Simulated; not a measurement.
# Single-point calculation, with input and output: O

The run: single-point calculation of O (2 atoms in the cell). Method and program: DFT PBE, scalar-relativistic, plane waves, PAW, no spin polarisation.

The structure derives from a Materials Project entry. It belongs to a series of runs on one base structure; here: input drawn at random. Figures and captions count atoms from 1; the log counts them from 0 in places.

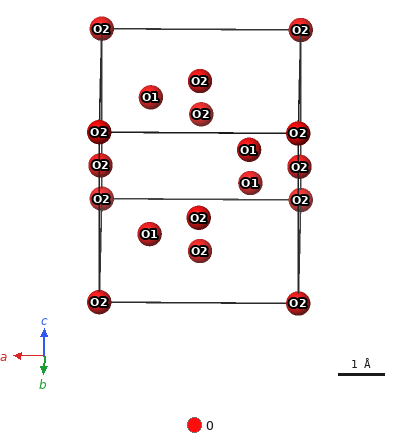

The input geometry (ball-and-stick view of the cell 4 times as large as that of the calculation, set on its symmetry axes, seen at an oblique angle; atoms are numbered from 1 in the order of the input).

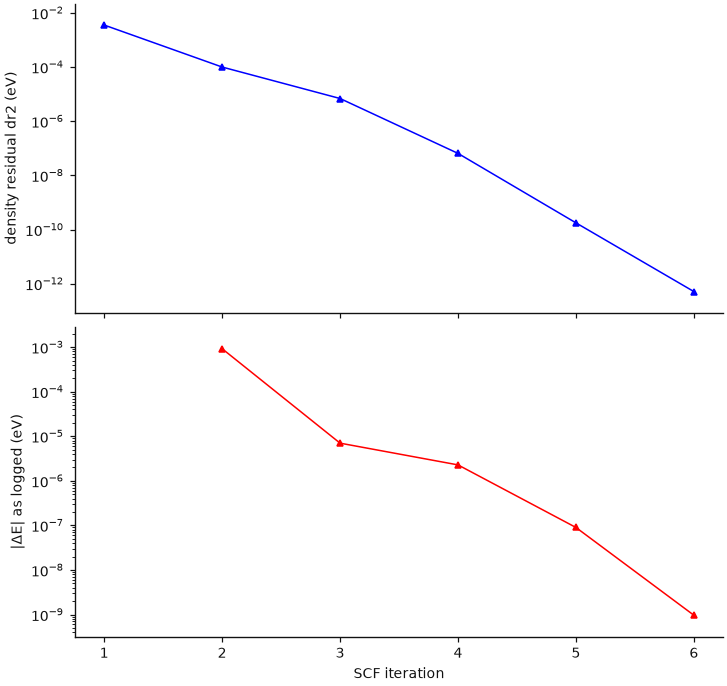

Convergence of the self-consistent field: density residual dr2 and size of the energy change against the SCF iteration. The residual falls at every step.

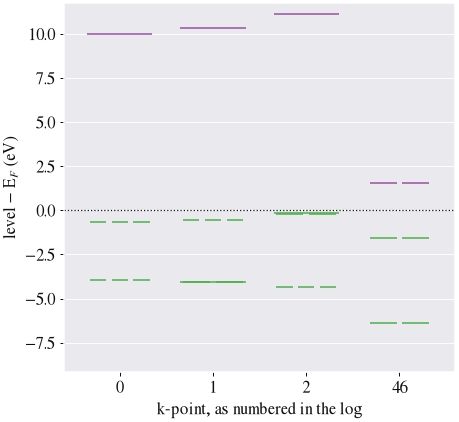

Kohn–Sham levels near the Fermi level (dotted) at the few k-points that the log prints; levels within 0.02 eV of each other stand side by side. The system is metallic on the full mesh.

The input that produced these results follows, with the program's output.

Input file
```yaml
crystal:
  lattice:
    - [0.0, 2.17085644, 2.17085644]
    - [2.17085644, 0.0, 2.17085644]
    - [2.17085644, 2.17085644, 0.0]
  atoms:
    - { symbol: O, position: [0.25, 0.25, 0.25] }
    - { symbol: O, position: [0.0, 0.0, 0.0] }
basis:
  ecutwfc: 420
kpoints:
  mp_grid: { grid: [10, 10, 10] }
hamiltonian:
  xc: pbe
scf:
  occupations: { method: gaussian, width: 0.1 }
  lower_state_search: "off"
  n_extra_bands: 5
output:
  forces: true
  stress: true
  eigenvalues: true
```

Run as:
```bash
dft run input.yaml --threads 1 --pin off --max-ram 1331MiB --backend cpu --events-out ev --progress --plain --runs-dir out
```

What the program printed
```
scf.n_extra_bands = 5 over 6 filled bands (N_el = 12.0): the run solves 11 bands
Engine: dft, x86_64-unknown-linux-gnu
Pseudopotentials: kind: paw
Pseudopotential: O, paw, valence charge 6, recommended cutoff 420 eV (normal), O.paw
Functional definition: PBE
  parameter kappa = 0.804
  parameter beta = 0.06672455060314922
  exchange = pbe_x(kappa = kappa, mu = beta*pi^2/3)
  correlation = pbe_c(beta = beta)
Crystal: 2 atoms, lattice volume = 20.461 Å³
Basis set: ecut = 420 eV, 411 PW (Γ), exchange–correlation on 48×48×48 points (8 copies of the dense FFT grid, shifted against one another)
Bands: 11, of which v1, the nominal top of the filled ones, is band 6 counted from 1 (5 counted from 0)
Symmetry: 48 space group operations
Space group: Fd-3m (ITA 227), of the structure as read, at distance tolerance 2.7e-5 Å
k-points: 47 of 1000
Non-local potential: O, projectors of the file, l = 0: 2, l = 1: 2, l = 2: 1
PAW form: soft (Blöchl's): semilocal exchange-correlation on the pseudo side does not see the compensation charge
PAW one-centre angular grid: O, 110 points (default); XC on 64 Gauss nodes
Initial density: superposition of atomic densities (neutral atoms: chi_scale 0, normalization atom), corrected by the library's trained network
Initial wavefunctions: pseudopotential atomic-orbital guess
Functional: x = pbe(κ = 0.804, μ = 0.2195149727645171), c = pbe(β = 0.06672455060314922)
SCF iter   1: F=—  HF=-1126.070794 eV  |F-HF|=—  |Δ(HF+E_count)|=         —  Δρ=4.62e-3  dr2=3.55e-3  ethr=1.77e-3  ⟨swp⟩=5.0  Hψ=2755  notcnv=0
preconditioner: auto → LDOS  [metal: Δε(μ)=0.062 eV  Ē_g=19.028 eV  σ=0.100 eV  W_gap=0.33  n_scr=0 (ndim 8)  ℏωp=28.4 eV  f_vac=0.020  D(μ)=1.49/eV (n_scr^D=14)  β→1.0]
SCF iter   2: F=—  HF=-1126.071716 eV  |F-HF|=—  |Δ(HF+E_count)|=   9.21e-4  Δρ=9.34e-4  dr2=1.00e-4  ethr=2.96e-5  ⟨swp⟩=2.0  Hψ=1293  notcnv=0  defer=31
SCF iter   3: F=—  HF=-1126.071723 eV  |F-HF|=—  |Δ(HF+E_count)|=   7.01e-6  Δρ=2.25e-4  dr2=6.89e-6  ethr=8.33e-7  ⟨swp⟩=1.9  Hψ=697  notcnv=0  defer=31
iter 4 did not close the SCF: its close was put off for the readings that it lacked (scf_convergence_deferred on its scf_iter line)
SCF iter   4: F=-1126.071720 eV  HF=-1126.071720 eV  |F-HF|=6.48e-8  |Δ(HF+E_count)|=   2.28e-6  Δρ=3.07e-5  dr2=6.49e-8  ethr=5.74e-8  ⟨swp⟩=2.1  Hψ=765  notcnv=0  defer=31
iter 5 did not close the SCF: its close was put off for the readings that it lacked (scf_convergence_deferred on its scf_iter line)
SCF iter   5: F=-1126.071720 eV  HF=-1126.071720 eV  |F-HF|=9.47e-10  |Δ(HF+E_count)|=   9.00e-8  Δρ=1.52e-6  dr2=1.77e-10  ethr=5.41e-10  ⟨swp⟩=2.0  Hψ=776  notcnv=0  defer=31
SCF iter   6: F=-1126.071720 eV  HF=-1126.071720 eV  |F-HF|=2.50e-12  |Δ(HF+E_count)|=  9.67e-10  Δρ=7.80e-8  dr2=5.15e-13  ethr=1.47e-12  ⟨swp⟩=3.1  Hψ=1959  notcnv=0
SCF 1 converged in 6 iterations: F = -1126.071720 eV  dr2 = 5.15e-13
  greatest PAW one-centre occupation: 0.912 electrons in one spin orbital (limit 2), on the O atom at site 1 (counted from 0), in its partial waves of l = 0
SCF converged after 6 iterations
Free energy (F): -1126.071720 eV
Harris-Foulkes:  -1126.071720 eV  (|F-HF|=2.50e-12)
Internal energy: -1126.064229 eV  (E = F + TS)
E sigma→0 (E₀):  -1126.067974 eV
Entropy (-TS):   -0.007492 eV (-3.746 meV/atom)
Fermi energy:    3.161567 eV
--- Per-component energies (eV) ---
  E_band       = -64.888430
  E_kinetic    = 335.106297
  E_local      = -671.977182  (includes V_loc(G=0)·N_el)
  E_nonlocal   = 96.512754
  E_hartree    = 211.698071
  E_xc         = -143.563528
  E_vxc        = -182.860037  (∫ρ·V_xc dr)
  E_paw        = -310.677494  (= ΣΔE_a)
  E_vpaw       = -65.070458  (= ΣTr[D̂ρ^β])
  E_aug_tail   = 0.004063  (compensation charges beyond the density's cutoff)
  E_ewald      = -643.167209
  E_smearing   = -0.007492  (= −TS)
  E_closure    = -0.000000  (closes the sum)
  Σ components = -1126.071720   (vs F -1126.071720, Δ=0.00e0)
--- Forces (eV/Å), atoms counted from 1 ---
  atom   1  O      0.00000000     0.00000000     0.00000000
  atom   2  O      0.00000000     0.00000000    -0.00000000
  max |Σ_I F_I| component: 7.40e-17 eV/Å
--- Stress (GPa, compression-positive) ---
        5.659352       0.000000       0.000000
        0.000000       5.659352       0.000000
        0.000000       0.000000       5.659352
  P = ⅓ Tr σ = 5.6594 GPa (56.594 kbar)
--- Band table (eV; the first three rows and the last of 47) ---
  k-point 0: bands = ["-18.6546", "-10.2964", "-0.7763", "-0.7763", "-0.7763", "2.4809", "2.4809", "2.4809", "13.1541", "27.1068", "27.1068"]
  k-point 1: bands = ["-18.5330", "-10.5333", "-0.8999", "-0.8999", "-0.8787", "2.6057", "2.6242", "2.6242", "13.4816", "25.6240", "25.6240"]
  k-point 2: bands = ["-18.1834", "-11.1705", "-1.1915", "-1.1807", "-1.1807", "2.9523", "2.9523", "3.0164", "14.2928", "23.7568", "24.4806"]
  k-point 46: bands = ["-15.0714", "-15.0714", "-3.2315", "-3.2315", "1.6100", "1.6100", "4.7024", "4.7024", "16.8116", "16.8116", "25.7873"]
```

Summary

| quantity | value |
| --- | --- |
| outcome | converged |
| space group (tolerance 0.01 Å) | Fd-3m (227) |
| electrons treated | 12 |
| free energy | −1126.0717 eV |
| Fermi energy | 3.162 eV |
| gap on the k-point mesh | none (metallic) |
| pressure | 5.66 GPa |
| largest force (length of the vector) | under 0.001 eV/Å |
| hardware | 1 thread of an x86-64 CPU, shared host |
| wall time | 0.7 s |
| peak memory | 0.31 GiB |

Remarks

The cell is under a pressure of 5.7 GPa at this level, so it is not at its equilibrium volume.
